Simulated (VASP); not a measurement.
# InSe: electron bands, by element

InSe in the hexagonal space group P6̄m2, a = 3.936 Å and c = 17.557 Å. Computed with r²SCAN in VASP (7 × 7 × 2 k-points). The size of the dots shows how much of each state lies on each element, as shares of the weight projected on atoms.

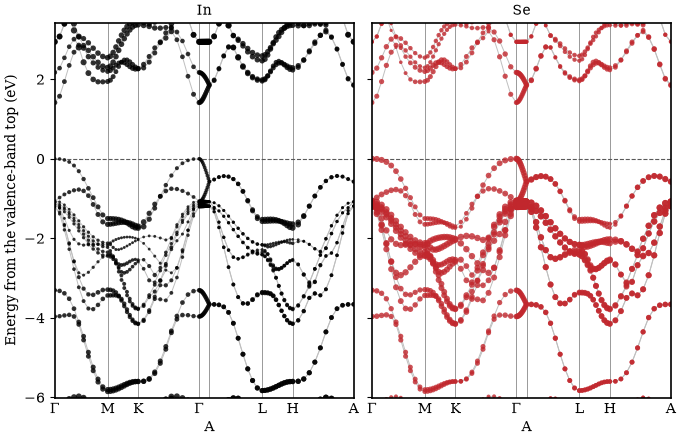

At the valence-band top, at Γ, 75 % of the weight lies on Se and 25 % on In. At the conduction-band bottom, at Γ, 52 % of the weight lies on In and 48 % on Se. Both band edges lie at Γ on this path. The gap is 1.41 eV and direct on this path, to within 0.01 eV. No spin–orbit coupling is included, which for In changes the bands noticeably.

The run (VASP, SCF and bands, r2SCAN, InSe, 8 atoms, k-mesh 7×7×2, cutoff 400 eV) took 9.1 min on 8 MPI ranks of Intel Xeon Platinum 8488C (Sapphire Rapids), shared host.
